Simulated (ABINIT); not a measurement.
Run report: Si, single-point calculation

- system: Si (4 atoms in the cell)
- method: Kohn-Sham DFT of a periodic cell, LDA, PseudoDojo NC SR LDA v0.4.1 standard, no spin polarisation (ABINIT 10.8.3)

The structure derives from a Materials Project entry.

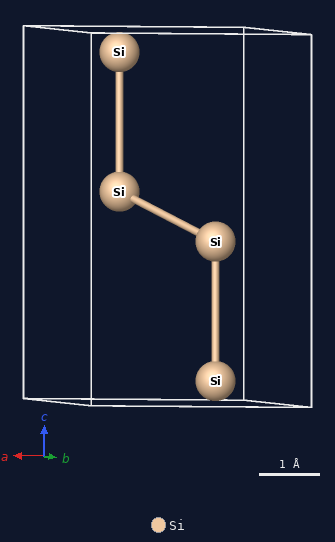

**Figure 1.** The structure (ball-and-stick view of the cell of the calculation, seen at an oblique angle). Near neighbours in the crystal (not all of them lie inside the picture): Si has 4 Si at 2.33 to 2.35 Å.

**Input**
```
pp_dirpath "./"
pseudos "Si.upf"

acell 3.79911559 3.7991155987 6.27702753 Angstrom
rprim
     1.0000000000     0.0000000000     0.0000000000
    -0.5000000002     0.8660254037     0.0000000000
     0.0000000000     0.0000000000     1.0000000000
ntypat 1
znucl 14
natom 4
typat 1 1 1 1
xred
     0.6666666700     0.3333333300     0.9370749300
     0.3333333300     0.6666666700     0.4370749300
     0.6666666700     0.3333333300     0.5629250700
     0.3333333300     0.6666666700     0.0629250700
chkprim 0
chksymtnons 0
tolsym 1.0e-6

ecut 16.0

kptopt 1
ngkpt 6 6 3
nshiftk 1
shiftk 0.0 0.0 0.0

ixc 7

nband 12
occopt 3
tsmear 0.00183747

nstep 100
tolvrs 1.0e-10

iomode 3
prtwf 0
prteig 0
prtebands 0
prtden 1
prtvha 1
prtvclmb 1
prtpot 1
prtelf 1
```

Machine: 1 thread of Arm Neoverse V2, 24 GiB of memory available, shared host.

Run as:
```bash
abinit run.abi > log 2>&1
```

**The program's output**
```
.Version 10.8.3 of ABINIT
 Symmetries : space group P6_3/m m c (#194); Bravais hP (primitive hexag.)
================================================================================
 Values of the parameters that define the memory need of the present run
     intxc =       0    ionmov =       0      iscf =       7    lmnmax =       6
     lnmax =       6     mgfft =      45  mpssoang =       3    mqgrid =    3001
     natom =       4  nloc_mem =       1    nspden =       1   nspinor =       1
    nsppol =       1      nsym =      24    n1xccc =    2501    ntypat =       1
    occopt =       3   xclevel =       1
       mpw =        1641          nfft =       32805          nkpt =          14
================================================================================
================================================================================

--------------------------------------------------------------------------------
------------- Echo of variables that govern the present computation ------------
--------------------------------------------------------------------------------
 -outvars: echo values of preprocessed input variables --------
            acell      7.1792879858E+00  7.1792880022E+00  1.1861862916E+01 Bohr
              amu      2.80855000E+01
          chkprim           0
      chksymtnons           0
             ecut      1.60000000E+01 Hartree
              ixc           7
         kptrlatt        6    0    0      0    6    0      0    0    3
          kptrlen      3.55855887E+01
            natom           4
            nband          12
            ngfft          27      27      45
             nkpt          14
            nstep         100
             nsym          24
           ntypat           1
           occopt           3
        prtebands           0
           prteig           0
           prtelf           1
           prtpot           1
         prtvclmb           1
           prtvha           1
            prtwf           0
            rprim      1.0000000000E+00  0.0000000000E+00  0.0000000000E+00
                      -5.0000000020E-01  8.6602540370E-01  0.0000000000E+00
                       0.0000000000E+00  0.0000000000E+00  1.0000000000E+00
          spgroup         194
           tolsym      1.00000000E-06
           tolvrs      1.00000000E-10
           tsmear      1.83747000E-03 Hartree
            typat      1  1  1  1
           xangst      1.8995577933E+00  1.0967102067E+00  5.8820451333E+00
                      -3.4065477905E-09  2.1934204134E+00  2.7435313683E+00
                       1.8995577933E+00  1.0967102067E+00  3.5334961617E+00
                      -3.4065477905E-09  2.1934204134E+00  3.9498239672E-01
            xcart      3.5896439897E+00  2.0724819301E+00  1.1115454362E+01
                      -6.4374423589E-09  4.1449638603E+00  5.1845229039E+00
                       3.5896439897E+00  2.0724819301E+00  6.6773400126E+00
                      -6.4374423589E-09  4.1449638603E+00  7.4640855435E-01
             xred      6.6666666667E-01  3.3333333333E-01  9.3707493000E-01
                       3.3333333333E-01  6.6666666667E-01  4.3707493000E-01
                       6.6666666667E-01  3.3333333333E-01  5.6292507000E-01
                       3.3333333333E-01  6.6666666667E-01  6.2925070000E-02
            znucl       14.00000

================================================================================

 chkinp: Checking input parameters for consistency.

================================================================================
== DATASET  1 ==================================================================

--- !DatasetInfo
iteration_state: {dtset: 1, }
dimensions: {natom: 4, nkpt: 14, mband: 12, nsppol: 1, nspinor: 1, nspden: 1, mpw: 1641, }
cutoff_energies: {ecut:  16.0, pawecutdg:  -1.0, }
electrons: {nelect:   1.60000000E+01, charge:   0.00000000E+00, occopt:   3.00000000E+00, tsmear:   1.83747000E-03, }
meta: {optdriver: 0, ionmov: 0, optcell: 0, iscf: 7, paral_kgb: 0, }
...

 Exchange-correlation functional for the present dataset will be:
  LDA: Perdew-Wang 92 LSD fit to Ceperley-Alder data - ixc=7
  J.P.Perdew and Y.Wang, PRB 45, 13244 (1992)

 Real(R)+Recip(G) space primitive vectors, cartesian coordinates (Bohr,Bohr^-1):
 R(1)=  7.1792880  0.0000000  0.0000000  G(1)=  0.1392896  0.0804189  0.0000000
 R(2)= -3.5896440  6.2174458  0.0000000  G(2)=  0.0000000  0.1608378  0.0000000
 R(3)=  0.0000000  0.0000000 11.8618629  G(3)=  0.0000000  0.0000000  0.0843038
 Unit cell volume ucvol=  5.2947600E+02 bohr^3
 Angles (23,13,12)=  9.00000000E+01  9.00000000E+01  1.20000000E+02 degrees

 getcut: wavevector=  0.0000  0.0000  0.0000  ngfft=  27  27  45
         ecut(hartree)=     16.000   => boxcut(ratio)=   2.01324

--- Pseudopotential description ------------------------------------------------
- pspini: atom type   1  psp file is ./Si.upf
12 -1012 2 -1 1510                            pspcod,pspxc,lmax,lloc,mmax
     nproj     2     2     2

   4.26882533E+02                                ecore*ucvol(ha*bohr**3)
--------------------------------------------------------------------------------

================================================================================

--- !BeginCycle
iteration_state: {dtset: 1, }
solver: {iscf: 7, nstep: 100, nline: 4, wfoptalg: 0, }
tolerances: {tolvrs: 1.00E-10, }
...

     iter   Etot(hartree)      deltaE(h)  residm     vres2
 ETOT  1  -17.036601223415    -1.704E+01 1.418E-02 1.539E+01
 ETOT  2  -17.047669854292    -1.107E-02 9.205E-04 5.635E-01
 ETOT  3  -17.047823716670    -1.539E-04 1.623E-04 1.526E-02
 ETOT  4  -17.047825958940    -2.242E-06 4.450E-04 1.705E-04
 ETOT  5  -17.047825983457    -2.452E-08 1.240E-04 3.131E-06
 ETOT  6  -17.047825984036    -5.792E-10 3.619E-04 3.569E-08
 ETOT  7  -17.047825984044    -7.230E-12 7.756E-05 2.398E-10
 ETOT  8  -17.047825984044    -2.487E-14 2.009E-04 4.149E-12

 At SCF step    8       vres2   =  4.15E-12 < tolvrs=  1.00E-10 =>converged.

 Compute ELF
--------------------------------------------------------------------------------

 Compute kinetic energy density

 Compute gradient of the electron density
 Electron Localization Function (ELF) [min:0;max:1]
)     Maximum=    9.5261E-01  at reduced coord.    0.5185    0.0000    0.0000
)     Minimum=    8.4578E-07  at reduced coord.    0.3333    0.6667    0.0667
   Integrated=    2.2763E+02

--------------------------------------------------------------------------------
 End of ELF section

 Cartesian components of stress tensor (hartree/bohr^3)
  sigma(1 1)=  1.15125178E-06  sigma(3 2)=  0.00000000E+00
  sigma(2 2)=  1.15124509E-06  sigma(3 1)=  0.00000000E+00
  sigma(3 3)=  1.17037886E-06  sigma(2 1)=  2.36666464E-12

--- !ResultsGS
iteration_state: {dtset: 1, }
comment   : Summary of ground state results
lattice_vectors:
- [  7.1792880,   0.0000000,   0.0000000, ]
- [ -3.5896440,   6.2174458,   0.0000000, ]
- [  0.0000000,   0.0000000,  11.8618629, ]
lattice_lengths: [   7.17929,    7.17929,   11.86186, ]
lattice_angles: [ 90.000,  90.000, 120.000, ] # degrees, (23, 13, 12)
lattice_volume:   5.2947600E+02
convergence: {deltae: -2.487E-14, res2:  4.149E-12, residm:  2.009E-04, diffor: null, }
etotal    :  -1.70478260E+01
entropy   :   0.00000000E+00
fermie    :   1.93645412E-01
cartesian_stress_tensor: # hartree/bohr^3
- [  1.15125178E-06,   2.36666464E-12,   0.00000000E+00, ]
- [  2.36666464E-12,   1.15124509E-06,   0.00000000E+00, ]
- [  0.00000000E+00,   0.00000000E+00,   1.17037886E-06, ]
pressure_GPa:  -3.4059E-02
xred      :
- [  6.6667E-01,   3.3333E-01,   9.3707E-01, Si]
- [  3.3333E-01,   6.6667E-01,   4.3707E-01, Si]
- [  6.6667E-01,   3.3333E-01,   5.6293E-01, Si]
- [  3.3333E-01,   6.6667E-01,   6.2925E-02, Si]
cartesian_forces: # hartree/bohr
- [ -2.04031236E-26,  -3.11816882E-26,   4.63824100E-06, ]
- [ -6.00091871E-27,  -6.23633765E-27,   4.63824100E-06, ]
- [  2.76042260E-26,   2.42524242E-26,  -4.63824100E-06, ]
- [ -1.20018374E-27,   1.31656017E-26,  -4.63824100E-06, ]
force_length_stats: {min:   4.63824100E-06, max:   4.63824100E-06, mean:   4.63824100E-06, }
...

 Integrated electronic density in atomic spheres:
 ------------------------------------------------
 Atom  Sphere_radius  Integrated_density
    1        2.00000          1.79526660
    2        2.00000          1.79751037
    3        2.00000          1.79751037
    4        2.00000          1.79526660
================================================================================

 ----iterations are completed or convergence reached----

 Mean square residual over all n,k,spin=   14.483E-07; max=  20.095E-05
 reduced coordinates (array xred) for    4 atoms
       0.666666666667      0.333333333333      0.937074930000
       0.333333333333      0.666666666667      0.437074930000
       0.666666666667      0.333333333333      0.562925070000
       0.333333333333      0.666666666667      0.062925070000
 rms dE/dt=  3.1765E-05; max dE/dt=  5.5018E-05; dE/dt below (all hartree)
    1       0.000000000000      0.000000000000     -0.000055018179
    2       0.000000000000      0.000000000000     -0.000055018179
    3      -0.000000000000     -0.000000000000      0.000055018179
    4      -0.000000000000     -0.000000000000      0.000055018179

 cartesian coordinates (angstrom) at end:
    1      1.89955779329672     1.09671020668905     5.88204513328282
    2     -0.00000000340655     2.19342041337809     2.74353136828282
    3      1.89955779329672     1.09671020668905     3.53349616171718
    4     -0.00000000340655     2.19342041337809     0.39498239671718

 cartesian forces (hartree/bohr) at end:
    1     -0.00000000000000    -0.00000000000000     0.00000463824100
    2     -0.00000000000000    -0.00000000000000     0.00000463824100
    3      0.00000000000000     0.00000000000000    -0.00000463824100
    4     -0.00000000000000     0.00000000000000    -0.00000463824100
 frms,max,avg= 2.6778897E-06 4.6382410E-06   0.000E+00  0.000E+00  0.000E+00 h/b

 cartesian forces (eV/Angstrom) at end:
    1     -0.00000000000000    -0.00000000000000     0.00023850794200
    2     -0.00000000000000    -0.00000000000000     0.00023850794200
    3      0.00000000000000     0.00000000000000    -0.00023850794200
    4     -0.00000000000000     0.00000000000000    -0.00023850794200
 frms,max,avg= 1.3770262E-04 2.3850794E-04   0.000E+00  0.000E+00  0.000E+00 e/A
 length scales=  7.179287985767  7.179288002207 11.861862916483 bohr
              =  3.799115590000  3.799115598700  6.277027530000 angstroms
 Fermi (or HOMO) energy (hartree) =   0.19365   Average Vxc (hartree)=  -0.34964
 Eigenvalues (hartree) for nkpt=  14  k points:
 kpt#   1, nband= 12, wtk=  0.00926, kpt=  0.0000  0.0000  0.0000 (reduced coord)
  -0.26583   -0.17943   -0.08158    0.13204    0.13204    0.17599    0.18909    0.18909
   0.22534    0.26106    0.26106    0.27470
      occupation numbers for kpt#   1
   2.00000    2.00000    2.00000    2.00000    2.00000    1.99987    1.84545    1.84545
   0.00000    0.00000    0.00000    0.00000
 prteigrs : prtvol=0 or 1, do not print more k-points.

--- !EnergyTerms
iteration_state     : {dtset: 1, }
comment             : Components of total free energy in Hartree
kinetic             :  6.21444412114825E+00
hartree             :  1.10191742103723E+00
xc                  : -6.22264372264106E+00
Ewald energy        : -1.68889775108151E+01
psp_core            :  8.06235843711402E-01
local_psp           : -4.69313906327841E+00
non_local_psp       :  2.63437668975177E+00
internal            : -1.70477862210860E+01
'-kT*entropy'       : -3.97629576938375E-05
total_energy        : -1.70478259840437E+01
total_energy_eV     : -4.63894977506083E+02
band_energy         : -1.44810841409928E-01
...

 Cartesian components of stress tensor (hartree/bohr^3)
  sigma(1 1)=  1.15125178E-06  sigma(3 2)=  0.00000000E+00
  sigma(2 2)=  1.15124509E-06  sigma(3 1)=  0.00000000E+00
  sigma(3 3)=  1.17037886E-06  sigma(2 1)=  2.36666464E-12

-Cartesian components of stress tensor (GPa)         [Pressure= -3.4059E-02 GPa]
- sigma(1 1)=  3.38709967E-02  sigma(3 2)=  0.00000000E+00
- sigma(2 2)=  3.38708001E-02  sigma(3 1)=  0.00000000E+00
- sigma(3 3)=  3.44337350E-02  sigma(2 1)=  6.96296776E-08

== END DATASET(S) ==============================================================
================================================================================

 -outvars: echo values of variables after computation  --------
            acell      7.1792879858E+00  7.1792880022E+00  1.1861862916E+01 Bohr
           etotal     -1.7047825984E+01
            fcart     -2.0403123601E-26 -3.1181688237E-26  4.6382410032E-06
                      -6.0009187061E-27 -6.2363376503E-27  4.6382410032E-06
                       2.7604226048E-26  2.4252424202E-26 -4.6382410032E-06
                      -1.2001837412E-27  1.3165601685E-26 -4.6382410032E-06
            rprim      1.0000000000E+00  0.0000000000E+00  0.0000000000E+00
                      -5.0000000020E-01  8.6602540370E-01  0.0000000000E+00
                       0.0000000000E+00  0.0000000000E+00  1.0000000000E+00
           strten      1.1512517769E-06  1.1512450948E-06  1.1703788646E-06
                       0.0000000000E+00  0.0000000000E+00  2.3666646363E-12
           xangst      1.8995577933E+00  1.0967102067E+00  5.8820451333E+00
                      -3.4065477905E-09  2.1934204134E+00  2.7435313683E+00
                       1.8995577933E+00  1.0967102067E+00  3.5334961617E+00
                      -3.4065477905E-09  2.1934204134E+00  3.9498239672E-01
             xred      6.6666666667E-01  3.3333333333E-01  9.3707493000E-01
                       3.3333333333E-01  6.6666666667E-01  4.3707493000E-01
                       6.6666666667E-01  3.3333333333E-01  5.6292507000E-01
                       3.3333333333E-01  6.6666666667E-01  6.2925070000E-02
 Calculation completed.
```

**Key numbers**

```tsv
quantity	value
outcome	converged
space group (tolerance 0.01 Å)	P6₃/mmc (194)
electrons treated	16
free energy	−463.8950 eV
Fermi energy	5.269 eV
gap on the k-point mesh	0.27 eV
pressure	−0.03 GPa
largest force (length of the vector)	under 0.001 eV/Å
wall time	5.4 s
peak memory	0.07 GiB
```
